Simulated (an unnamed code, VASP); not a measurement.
# Cross-check of TiClO between VASP and the unnamed code

Wanted: the spread between two codes on one cell, functional and k mesh. The cell comes out of the VASP series on this material, whose earlier steps may have relaxed, scaled or displaced it; both programs get it as it stands.

Calculated with the unnamed code; plane waves, with VASP 6.6.1 beside it; relaxation of cell and atoms at LDA.

### 1. Starting point

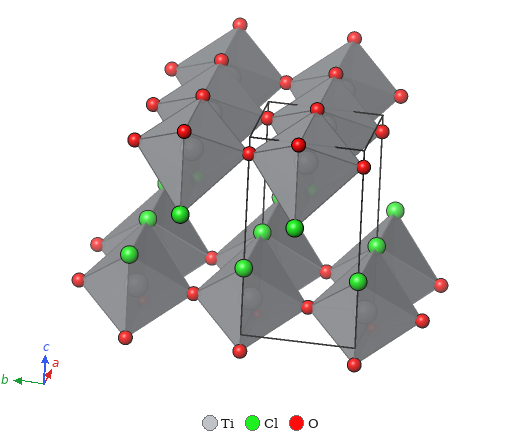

The starting structure, seen from a free direction (titanium light grey, chlorine green, oxygen red). 2×2×1 cells are drawn. Some periodic images of atoms are drawn too.

Structure file:

```xyz
6
Lattice="3.1789 0.0000 0.0000 0.0000 3.9397 0.0000 0.0000 0.0000 7.2515" Properties=species:S:1:pos:R:3 pbc="T T T"
Ti    1.5895    0.0000    0.6805
Ti    0.0000    1.9699    6.5710
Cl    0.0000    0.0000    2.4424
Cl    1.5895    1.9699    4.8091
O     1.5895    1.9699    0.6071
O     0.0000    0.0000    6.6444
```

### 2. VASP: relaxation of cell and atoms, LDA

The relaxed volume is the usual yardstick between codes: its relative difference is about their pressure difference at one cell divided by the bulk modulus.

Lines of VASP's logs that name or quote its potential files are left out.

Input file INCAR:

```
SYSTEM = TiClO
PREC = Accurate
ENCUT = 520
EDIFF = 1E-07
NELM = 100
ISMEAR = 1
SIGMA = 0.15
LREAL = .FALSE.
ALGO = Normal
GGA = CA
NBANDS = 31
LORBIT = 11
LWAVE = .FALSE.
LCHARG = .FALSE.
KPAR = 4
IBRION = 2
NSW = 50
ISIF = 3
EDIFFG = -0.002
```

Input file POSCAR:

```
TiClO
1.0
    3.1789228170      0.0000000000      0.0000000000
    0.0000000000      3.9397156516      0.0000000000
    0.0000000000      0.0000000000      7.2515203080
Ti Cl O
2 2 2
Direct
    0.5000000000      0.0000000000      0.0938441699
    0.0000000000      0.5000000000      0.9061558301
    0.0000000000      0.0000000000      0.3368177574
    0.5000000000      0.5000000000      0.6631822426
    0.5000000000      0.5000000000      0.0837189864
    0.0000000000      0.0000000000      0.9162810136
```

Input file KPOINTS:

```
Automatic mesh
0
Gamma
10 10 6
0 0 0
```

The projector-augmented-wave data sets are Ti_sv, Cl and O (LDA family, release 64).

The run is started by

```bash
$ mpirun -np 4 vasp_std
```

Numbers of over 12 decimals in the logs are rounded to 6 here.

Output:

```text
[banner, memory and clock lines left out]
running    4 mpi-ranks, on    1 nodes
 distrk:  each k-point on    1 cores,    4 groups
 distr:  one band on    1 cores,    1 groups

 POSCAR found type information on POSCAR TiClO
 POSCAR found :  3 types and       6 ions
 LDA part: xc-table for (Slater(with rela. corr.)+CA(PZ))
 , standard interpolation
 POSCAR, INCAR and KPOINTS ok, starting setup
 FFT: planning ... GRIDC
 FFT: planning ... GRID_SOFT
 FFT: planning ... GRID
 WAVECAR not read
 entering main loop
       N       E                     dE             d eps       ncg     rms          rms(c)
DAV:   1     0.645027722924E+03    0.64503E+03   -0.25201E+04  8928   0.176E+03
DAV:   2     0.443029478020E+02   -0.60072E+03   -0.57933E+03  9550   0.519E+02
DAV:   3    -0.495348811253E+02   -0.93838E+02   -0.92113E+02 14354   0.183E+02
DAV:   4    -0.558024127780E+02   -0.62675E+01   -0.62104E+01 13079   0.444E+01
DAV:   5    -0.561664172037E+02   -0.36400E+00   -0.36387E+00 12679   0.882E+00    0.243E+01
DAV:   6    -0.480166557041E+02    0.81498E+01   -0.53014E+01 11863   0.634E+01    0.947E+00
DAV:   7    -0.477582663917E+02    0.25839E+00   -0.72921E+00 12304   0.205E+01    0.664E+00
DAV:   8    -0.476996453013E+02    0.58621E-01   -0.11766E+00 11830   0.931E+00    0.157E+00
DAV:   9    -0.476682930789E+02    0.31352E-01   -0.19413E-01 12792   0.413E+00    0.844E-01
DAV:  10    -0.476687145221E+02   -0.42144E-03   -0.19849E-02 12260   0.119E+00    0.281E-01
DAV:  11    -0.476688333599E+02   -0.11884E-03   -0.23324E-03 11677   0.369E-01    0.980E-02
DAV:  12    -0.476688080855E+02    0.25274E-04   -0.64586E-04 12465   0.232E-01    0.258E-02
DAV:  13    -0.476688031296E+02    0.49559E-05   -0.10721E-04 13070   0.994E-02    0.240E-02
DAV:  14    -0.476688012414E+02    0.18883E-05   -0.11801E-05 11728   0.262E-02    0.919E-03
DAV:  15    -0.476688010077E+02    0.23361E-06   -0.51305E-06 13413   0.170E-02    0.267E-03
DAV:  16    -0.476688010045E+02    0.32305E-08   -0.63716E-07 10523   0.643E-03
   1 F= -.47668801E+02 E0= -.47669075E+02  d E =-.476688E+02
 curvature:   0.00 expect dE= 0.000E+00 dE for cont linesearch  0.000E+00
 trial: gam= 0.00000 g(F)=  0.490E-06 g(S)=  0.145E-04 ort = 0.000E+00 (trialstep = 0.100E+01)
 search vector abs. value=  0.149E-04
 bond charge predicted
       N       E                     dE             d eps       ncg     rms          rms(c)
DAV:   1    -0.476689187788E+02   -0.11777E-03   -0.35608E-03 13082   0.593E-01    0.935E-02
DAV:   2    -0.476688149790E+02    0.10380E-03   -0.38915E-04 11502   0.187E-01    0.337E-02
DAV:   3    -0.476687976375E+02    0.17341E-04   -0.12259E-04 11428   0.617E-02    0.121E-02
DAV:   4    -0.476687982466E+02   -0.60904E-06   -0.22536E-05 14091   0.257E-02    0.821E-03
DAV:   5    -0.476687993349E+02   -0.10883E-05   -0.16808E-06 12699   0.977E-03    0.521E-03
DAV:   6    -0.476688005065E+02   -0.11716E-05   -0.32902E-06 14475   0.779E-03    0.177E-03
DAV:   7    -0.476688005293E+02   -0.22817E-07   -0.15512E-07  8058   0.273E-03
   2 F= -.47668801E+02 E0= -.47669081E+02  d E =0.475174E-06
 trial-energy change:    0.000000  1 .order   -0.000000   -0.000015    0.000014
 step:   0.4685(harm=  0.5144)  dis= 0.00003  next Energy=   -47.668804 (dE=-0.341E-05)
 bond charge predicted
       N       E                     dE             d eps       ncg     rms          rms(c)
DAV:   1    -0.476688381347E+02   -0.37628E-04   -0.10031E-03 12829   0.314E-01    0.498E-02
DAV:   2    -0.476688087386E+02    0.29396E-04   -0.10962E-04 11209   0.990E-02    0.180E-02
DAV:   3    -0.476688037237E+02    0.50149E-05   -0.34397E-05 11398   0.327E-02    0.647E-03
DAV:   4    -0.476688038813E+02   -0.15760E-06   -0.63729E-06 14180   0.136E-02    0.432E-03
DAV:   5    -0.476688041793E+02   -0.29802E-06   -0.45740E-07  9998   0.524E-03    0.266E-03
DAV:   6    -0.476688044979E+02   -0.31860E-06   -0.99244E-07 12731   0.423E-03    0.958E-04
DAV:   7    -0.476688045032E+02   -0.52551E-08   -0.39267E-08  5962   0.151E-03
   3 F= -.47668805E+02 E0= -.47669082E+02  d E =-.349865E-05
 curvature:  -0.25 expect dE=-0.279E-06 dE for cont linesearch -0.134E-07
 trial: gam= 0.13245 g(F)=  0.586E-06 g(S)=  0.508E-06 ort =-0.886E-06 (trialstep = 0.894E+00)
 search vector abs. value=  0.112E-05
 reached required accuracy - stopping structural energy minimisation
```

Hardware: 4 MPI ranks of Intel Xeon 6975P-C (Granite Rapids), shared host.

Parts of OUTCAR (step 2):

```text
ion  position               nearest neighbor table
   1  0.500  0.000  0.094-   5 1.97   5 1.97   6 2.05   6 2.05   3 2.37   3 2.37   2 2.87   2 2.87
                             2 2.87   2 2.87
   2  0.000  0.500  0.906-   6 1.97   6 1.97   5 2.05   5 2.05   4 2.37   4 2.37   1 2.87   1 2.87
                             1 2.87   1 2.87
   3  0.000  0.000  0.337-   1 2.37   1 2.37
   4  0.500  0.500  0.663-   2 2.37   2 2.37
   5  0.500  0.500  0.084-   1 1.97   1 1.97   2 2.05   2 2.05
   6  0.000  0.000  0.916-   2 1.97   2 1.97   1 2.05   1 2.05

  LATTYP: Found a simple orthorhombic cell.
 ALAT       =     3.1789228170
 B/A-ratio  =     1.2393240976
 C/A-ratio  =     2.2811249991

 Subroutine GETGRP returns: Found  8 space group operations
 (whereof  4 operations were pure point group operations)

The static configuration has the point symmetry C_2v.
 The point group associated with its full space group is D_2h.

 Found    144 irreducible k-points:

   k-points           NKPTS =    144   k-points in BZ     NKDIM =    144   number of bands    NBANDS=     31

   dimension x,y,z NGX =    24 NGY =   30 NGZ =   54
   dimension x,y,z NGXF=    48 NGYF=   60 NGZF=  108

   ENCUT  =  520.0 eV  38.22 Ry    6.18 a.u.   5.91  7.33 13.48*2*pi/ulx,y,z

   NELECT =      50.0000    total number of electrons

 k-points in reciprocal lattice and weights: Automatic mesh
   0.00000000  0.00000000  0.00000000       0.002
   0.10000000  0.00000000  0.00000000       0.003
   0.20000000  0.00000000  0.00000000       0.003
   0.30000000  0.00000000  0.00000000       0.003
   0.40000000  0.00000000  0.00000000       0.003
   0.50000000  0.00000000  0.00000000       0.002
   0.00000000  0.10000000  0.00000000       0.003
   0.10000000  0.10000000  0.00000000       0.007
   0.20000000  0.10000000  0.00000000       0.007
[...]
0.40000000  0.50000000  0.50000000       0.003
   0.50000000  0.50000000  0.50000000       0.002

 average (electrostatic) potential at core
       1 -76.3042       2 -76.3042       3 -94.4582       4 -94.4582       5 -72.3993
       6 -72.3993

 E-fermi :   5.7013

 k-point     1 :       0.0000    0.0000    0.0000
  band No.  band energies     occupation
    ...
     22       2.5518      2.00000
     23       2.5900      2.00000
     24       3.0378      2.00000
     25       5.0412      2.00000
     26       5.1997      2.00002
     27       6.2430     -0.00000
     28       6.4186     -0.00000
     29       6.9128     -0.00000
     30       7.2857     -0.00000
     31       7.7526     -0.00000

 k-point     2 :       0.1000    0.0000    0.0000
  band No.  band energies     occupation
    ...
     22       2.4336      2.00000
     23       2.5442      2.00000
     24       2.5842      2.00000
     25       5.0676      2.00000
     26       5.4744      2.05420
     27       6.1030     -0.00101
     28       6.5770     -0.00000
     29       6.9416     -0.00000
     30       7.3121     -0.00000
     31       7.8162     -0.00000

 k-point     3 :       0.2000    0.0000    0.0000
  band No.  band energies     occupation
    ...
     22       1.9894      2.00000
     23       2.2096      2.00000
     24       2.3012      2.00000
     25       5.1069      2.00000
     26       5.7476      0.50390
     27       5.9333     -0.05105
     28       6.8162     -0.00000
     29       7.0035     -0.00000
     30       7.3664     -0.00000
     31       7.8838     -0.00000

  Total       -0.0067801      0.0015802     -0.0038388      0.0000000      0.0000000      0.0000000
  in kB       -0.1195818      0.0278703     -0.0677046      0.0000000      0.0000000      0.0000000
  external PRESSURE =      -0.0531387 kB  Pullay stress =       0.0000000 kB

  energy-cutoff  :      520.00
  volume of cell :       90.84
      direct lattice vectors                 reciprocal lattice vectors
     3.179097811  0.000000000  0.000000000     0.314554650  0.000000000  0.000000000
     0.000000000  3.940251776  0.000000000     0.000000000  0.253790889  0.000000000
     0.000000000  0.000000000  7.251977019     0.000000000  0.000000000  0.137893432

 POSITION                                       TOTAL-FORCE (eV/Angst)
 -----------------------------------------------------------------------------------
      1.58955      0.00000      0.68052         0.000000      0.000000     -0.001658
      0.00000      1.97013      6.57145         0.000000      0.000000      0.001658
      0.00000      0.00000      2.44261         0.000000      0.000000     -0.001540
      1.58955      1.97013      4.80936         0.000000      0.000000      0.001540
      1.58955      1.97013      0.60716         0.000000      0.000000     -0.000975
      0.00000      0.00000      6.64481         0.000000      0.000000      0.000975
 -----------------------------------------------------------------------------------
    total drift:                                0.000000     -0.000000      0.000000

  FREE ENERGIE OF THE ION-ELECTRON SYSTEM (eV)
  ---------------------------------------------------
  free  energy   TOTEN  =       -47.6688045032 eV

  energy  without entropy=      -47.6696367781  energy(sigma->0) =      -47.66908193

 reached required accuracy - stopping structural energy minimisation

 total charge
# of ion       s       p       d       tot
------------------------------------------
    1        2.189   6.226   1.959  10.374
    2        2.189   6.226   1.959  10.374
    3        1.602   3.519   0.000   5.120
    4        1.602   3.519   0.000   5.120
    5        1.558   3.483   0.000   5.041
    6        1.558   3.483   0.000   5.041
--------------------------------------------------
tot         10.696  26.457   3.917  41.070

[... 3 further parts left out ...]
```

CONTCAR:

```
TiClO
   1.00000000000000
     3.1790978106831438    0.0000000000000000    0.0000000000000000
     0.0000000000000000    3.9402517756255233    0.0000000000000000
     0.0000000000000000    0.0000000000000000    7.2519770193118136
  Ti              Cl              O
     2     2     2
Direct
     0.5000000000000000    0.0000000000000000    0.0938396513918861
     0.0000000000000000    0.5000000000000000    0.9061603486081139
     0.0000000000000000    0.0000000000000000    0.3368203048003184
     0.5000000000000000    0.5000000000000000    0.6631796951996816
     0.5000000000000000    0.5000000000000000    0.0837237199129432
     0.0000000000000000    0.0000000000000000    0.9162762800870567
```

[end of part 1 of 2]

[Lines on the potential files, build, host, timing and source positions are cut from VASP's logs without a mark.]

[Logs are printed without paths, hosts, clocks, repeated set-up lines and the standing remarks that a program may print on its own settings, such as how far it seeks lower states.]

[Hosts, paths, dates, database ids (printed as entryN), source tags and the programs' standing remarks are cut or masked in the printed files.]
